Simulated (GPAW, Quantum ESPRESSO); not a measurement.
# Core-hole calculation of the O K edge in Li2O (Fm-3m), part 5 of 5

Aim: the O K edge of Li2O (Fm-3m) by two routes, a Lanczos recursion (XSpectra) and a sum over empty bands (GPAW), to see which features are robust.

Quantum ESPRESSO 7.5 and GPAW 26.7.0; core-hole supercells, plane-wave PAW PBE.

So far. Step 15 (Spectrum with FCH, O atom 1 (GPAW)): Main maxima below 24 eV (height): 2.0 eV (2.37), 7.1 eV (3.51), 13.4 eV (0.45) and 21.0 eV (1.26).  Step 15 (Spectrum with FCH, O atom 1 (GPAW)): The hole costs E(hole) − E(ground) = 533.96 eV, and the lowest empty level of the hole cell on the spectrum's mesh lies at 6.52 eV, which puts the zero at 540.48 eV. With the free-atom term of -8.91 eV for this edge, the photon energy is 531.57 eV.

### Step 16. Excitation energy, O atom 1 (GPAW)

Level of this step: plane-wave PAW DFT, PBE, self-consistent field (GPAW).

With the excited electron kept in the cell the system stays neutral, and the energy difference is an excitation energy by itself. In a small cell that electron takes up a good share of the lowest empty band, or all of one, which shifts the value from the true onset.

Changed against the first core-hole run: core hole to XCH, with the smearing that suits a partly filled band.

Contents of scf.py:

```python
import numpy as np
from ase import Atoms
from ase.parallel import parprint, paropen
from gpaw import GPAW, PW, FermiDirac, Mixer, MixerDif, setup_paths
from gpaw.test import gen
setup_paths.insert(0, '.')
gen('O', name='fch1s', xcname='PBE', corehole=(1, 0, 1), write_xml=True)
from gpaw.mpi import world
world.barrier()

atoms = Atoms('O6Li12',
    cell=[[-2.305, -2.305, -4.61],
     [-2.305, -2.305, 4.61],
     [-2.305, 4.61, 2.305]],
    scaled_positions=[[0, 0, 0],
     [0.66666667, 0, 0.33333333],
     [0.5, 0.5, 0],
     [0.33333333, 0, 0.66666667],
     [0.16666667, 0.5, 0.33333333],
     [0.83333333, 0.5, 0.66666667],
     [0.875, 0.625, 0],
     [0.54166667, 0.625, 0.33333333],
     [0.375, 0.125, 0],
     [0.20833333, 0.625, 0.66666667],
     [0.04166667, 0.125, 0.33333333],
     [0.70833333, 0.125, 0.66666667],
     [0.625, 0.875, 0],
     [0.29166667, 0.875, 0.33333333],
     [0.125, 0.375, 0],
     [0.95833333, 0.875, 0.66666667],
     [0.79166667, 0.375, 0.33333333],
     [0.45833333, 0.375, 0.66666667]],
    pbc=True)
atoms.calc = calc = GPAW(legacy_gpaw=True, mode=PW(500, force_complex_dtype=True), xc='PBE', setups={0: 'fch1s'},
    kpts={'size': (4, 4, 4), 'gamma': True}, occupations=FermiDirac(0.04),
    charge=-1, mixer=Mixer(0.1, 5, 50), maxiter=150,
    convergence={'density': 0.0001, 'eigenstates': 1e-6}, txt='scf.txt')
energy = atoms.get_potential_energy() + calc.get_reference_energy()
ef = calc.get_fermi_level()
out = dict(energy=energy, fermi=ef, forces=atoms.get_forces().tolist())
parprint(f'all-electron energy {energy:.4f} eV, Fermi level {ef:.4f} eV')
ev = np.array([[calc.get_eigenvalues(k, s) for k in range(len(calc.get_ibz_k_points()))] for s in range(calc.get_number_of_spins())])
out['homo'], out['lumo'], out['counts'] = ev[ev < ef].max(), ev[ev > ef].min(), sorted(set((ev < ef).sum((0, 2)).tolist()))
out['filled'] = (ev[:, 0] < ef).sum(1).tolist()
import json
with paropen('out.json', 'w') as f:
    json.dump(out, f)
```

On the command line:

```sh
$ OMP_NUM_THREADS=1 mpirun -n 4 gpaw python scf.py
```

Numbers of over 12 decimals in the logs are rounded to 6 here.

Output:

```text
Input parameters:
  charge: -1
  convergence: {density: 0.0001,
                eigenstates: 1e-06}
  kpts: {gamma: True,
         size: (4, 4, 4)}
  maxiter: 150
  mixer: {backend: pulay,
          beta: 0.1,
          method: separate,
          nmaxold: 5,
          weight: 50}
  mode: {ecut: 500.0,
         force_complex_dtype: True,
         name: pw}
  occupations: {fixmagmom: False,
[...]
--------------------------------
2s(2) :    -1.608483     1.066038
*s    :    -0.608483
2p(4) :    -1.062351     0.789101
*p    :    -0.062351
*d    :     0.000000
--------------------------------

Diagonalizing with gridspacing h=0.050

state   all-electron     PAW
-------------------------------
2s:      -1.608483    -1.609927
2p:      -1.062351    -1.068630
*d:                   -0.061610
*f:                   -0.013338
-------------------------------
all-electron energy -14221.8715 eV, Fermi level 6.7497 eV
[key lines of the parts left out:]
Converged after 14 iterations.
Dipole moment: (0.000000, -0.000000, 0.000000) |e|*Ang
Free energy:    -98.111369
Fermi level: 6.74974
```

The total-energy difference is 540.68 eV. With the free-atom term of -8.91 eV for this edge, the photon energy is 531.77 eV.

### Step 17. The two programs side by side

The line shapes differ (Lorentzian half width 0.4 eV up to 4 eV, rising linearly to 1.75 eV at 25 eV (not a setting of the program: the run's 0.4 eV curve was folded afterwards with a further Lorentzian above 4 eV), against Gaussian full width 0.9 eV up to 4 eV, rising linearly to 3.5 eV at 25 eV), so both get a further Gaussian of 1.5 eV full width before they are compared; the Lorentzian tails remain.

| E (eV) | XSpectra | GPAW |
| --- | --- | --- |
| -2.00 | 0.08 | 0.00 |
| -1.25 | 0.12 | 0.01 |
| -0.50 | 0.21 | 0.07 |
| 0.25 | 0.46 | 0.35 |
| 1.00 | 0.98 | 1.03 |
| 1.75 | 1.55 | 1.75 |
| 2.50 | 1.62 | 1.72 |
| 3.25 | 1.20 | 1.02 |
| 4.00 | 0.81 | 0.46 |
| 4.75 | 0.88 | 0.57 |
| 5.50 | 1.40 | 1.35 |
| 6.25 | 2.08 | 2.37 |
| 7.00 | 2.46 | 2.96 |
| 7.75 | 2.21 | 2.59 |
| 8.50 | 1.58 | 1.67 |
| 9.25 | 1.03 | 0.89 |
| 10.00 | 0.66 | 0.43 |
| 10.75 | 0.48 | 0.24 |
| 11.50 | 0.43 | 0.24 |
| 12.25 | 0.45 | 0.33 |
| 13.00 | 0.48 | 0.41 |
| 13.75 | 0.49 | 0.42 |
| 14.50 | 0.48 | 0.40 |
| 15.25 | 0.51 | 0.43 |
| 16.00 | 0.60 | 0.56 |
| 16.75 | 0.72 | 0.75 |
| 17.50 | 0.79 | 0.89 |
| 18.25 | 0.80 | 0.94 |
| 19.00 | 0.81 | 0.97 |
| 19.75 | 0.86 | 1.06 |
| 20.50 | 0.91 | 1.17 |
| 21.25 | 0.88 | 1.17 |
| 22.00 | 0.76 | 1.02 |
| 22.75 | 0.62 | 0.78 |
| 23.50 | 0.53 | 0.58 |
| 24.25 | 0.47 | 0.46 |
| 25.00 | 0.45 | 0.42 |
| 25.75 | 0.45 | 0.42 |
| 26.50 | 0.45 | 0.45 |
| 27.25 | 0.47 | 0.49 |
| 28.00 | 0.48 | 0.52 |
| 28.75 | 0.48 | 0.55 |
| 29.50 | 0.48 | 0.56 |

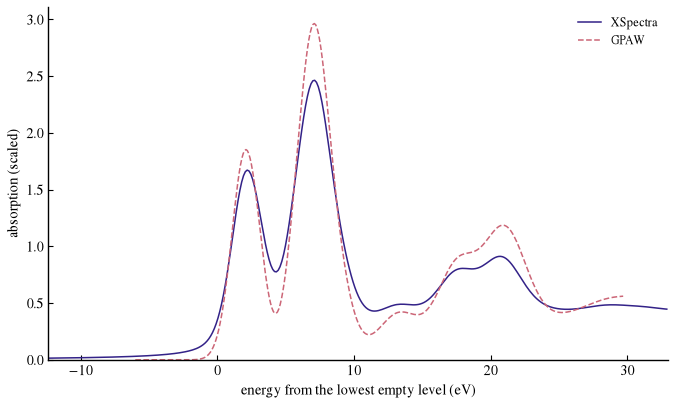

XSpectra and GPAW after a common extra broadening.

|  | XSpectra | GPAW |
| --- | --- | --- |
| k mesh of the spectrum | 5×4×5 | 5×4×5 |
| cutoff (eV) | 680 | 500 |
| highest intensity below 16 eV after the common broadening, eV (height) | 7.1 (2.46) | 7.1 (2.96) |
| zero, corrected photon energy (eV) | 531.3 | 531.6 |
| core time, hole field and spectrum | 17 min | – |

### Step 18. With and without the hole

XSpectra's curves. Both curves are counted from their own zero, so only the shift of weight within the empty states shows.

| E (eV) | no hole | FCH |
| --- | --- | --- |
| -2.0 | 0.05 | 0.06 |
| -1.0 | 0.07 | 0.10 |
| 0.0 | 0.16 | 0.23 |
| 1.0 | 0.56 | 0.86 |
| 2.0 | 1.33 | 2.02 |
| 3.0 | 1.33 | 1.42 |
| 4.0 | 0.47 | 0.51 |
| 5.0 | 0.40 | 0.70 |
| 6.0 | 0.87 | 1.95 |
| 7.0 | 1.44 | 3.32 |
| 8.0 | 3.02 | 2.32 |
| 9.0 | 3.46 | 1.14 |
| 10.0 | 1.17 | 0.45 |
| 11.0 | 0.53 | 0.29 |
| 12.0 | 0.53 | 0.35 |
| 13.0 | 0.62 | 0.55 |
| 14.0 | 0.59 | 0.45 |
| 15.0 | 0.38 | 0.35 |
| 16.0 | 0.37 | 0.45 |
| 17.0 | 0.72 | 0.98 |
| 18.0 | 1.11 | 1.04 |
| 19.0 | 0.66 | 0.63 |
| 20.0 | 0.57 | 0.90 |
| 21.0 | 1.58 | 1.82 |
| 22.0 | 1.56 | 0.81 |
| 23.0 | 0.69 | 0.40 |
| 24.0 | 0.47 | 0.37 |
| 25.0 | 0.45 | 0.42 |
| 26.0 | 0.35 | 0.40 |
| 27.0 | 0.46 | 0.50 |
| 28.0 | 0.52 | 0.54 |
| 29.0 | 0.51 | 0.60 |
| 30.0 | 0.57 | 0.47 |
| 31.0 | 0.52 | 0.53 |
| 32.0 | 0.64 | 0.52 |

With each curve scaled to its own mean, the area from −2 to 6 eV with the hole is 6.6 against 4.8, and the centre of weight from −1 to 20 eV moves by -0.7 eV: the hole pulls the absorber's empty states down.

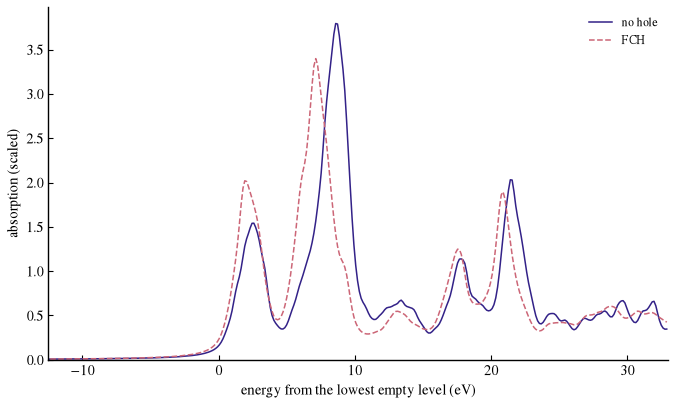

The O K edge with and without the core hole, each from its own zero; the highest intensity below 16 eV lies at 7.1 eV with the hole.

### Step 19. Summary of results

```yaml
absorber_and_edge: O K, atom 1 of the ground-state input (counted from 1)
surroundings: 8 Li at 2.00 Å (cubic, site symmetry m-3m)
highest_intensity_below_16_ev_xspectra_narrow_line: 7.1 eV above the zero, height 3.40
photon_energy_of_the_zero_with_the_added_terms: 531.3 eV (raw 540.2 eV; uncertain by a few eV)
```

The two programs agree on where the features lie, less on their heights: 18 % r.m.s. remains over the first 14 eV after a relative shift of 0.0 eV, and their photon-energy zeros differ by 0.3 eV. What differs may come from the PAW partial waves, meshes, cutoffs and line shapes. In XSpectra the O K edge of atom 1, with 8 Li at 2.00 Å (cubic, site symmetry m-3m), has its highest intensity of the first 16 eV at 7.1 eV above the zero, near 538 eV in photon energy (uncertain by a few eV), 3.4 times the mean level of the first 20 eV (Lorentzian half width 0.4 eV). In XSpectra: With each curve scaled to its own mean, the area from −2 to 6 eV with the hole is 6.6 against 4.8, and the centre of weight from −1 to 20 eV moves by -0.7 eV: the hole pulls the absorber's empty states down. In GPAW: With each curve scaled to its own mean, the area from −2 to 6 eV with the hole is 6.2 against 4.4, and the centre of weight from −1 to 20 eV moves by -0.7 eV: the hole pulls the absorber's empty states down. In XSpectra the neutral-cell energy lies +0.3 eV from the charged-cell zero, a gap made of the charged-cell error and of where the added electron settles. In GPAW the neutral-cell energy lies +0.2 eV from the charged-cell zero, a gap made of the charged-cell error and of where the added electron settles. The holes are only 5.6 Å apart, so the shape is probably not converged with cell size; no larger cell was run here. Lifetime broadening is put in by hand, and intensities beyond about 20 eV depend on it and on the partial waves; weight that the partial waves miss at high energy is lost. The structure is a published determination, not relaxed.

[Banner, clock and machine lines of the logs are left out without a mark of their own.]

[Logs are printed without paths, hosts, clocks, repeated set-up lines and the standing remarks that a program may print on its own settings, such as how far it seeks lower states.]

[Hosts, paths, dates, database ids (printed as entryN), source tags and the programs' standing remarks are cut or masked in the printed files.]

[Lists of maxima count a maximum above −3 eV only where it reaches 4 % of the highest in the window and stands out from its surroundings by 2 % of it (1.5 % where it reaches 55 %); shoulders and weaker maxima are passed over, and of the rest the first, up to two pre-edge ones and the few strongest are named.]
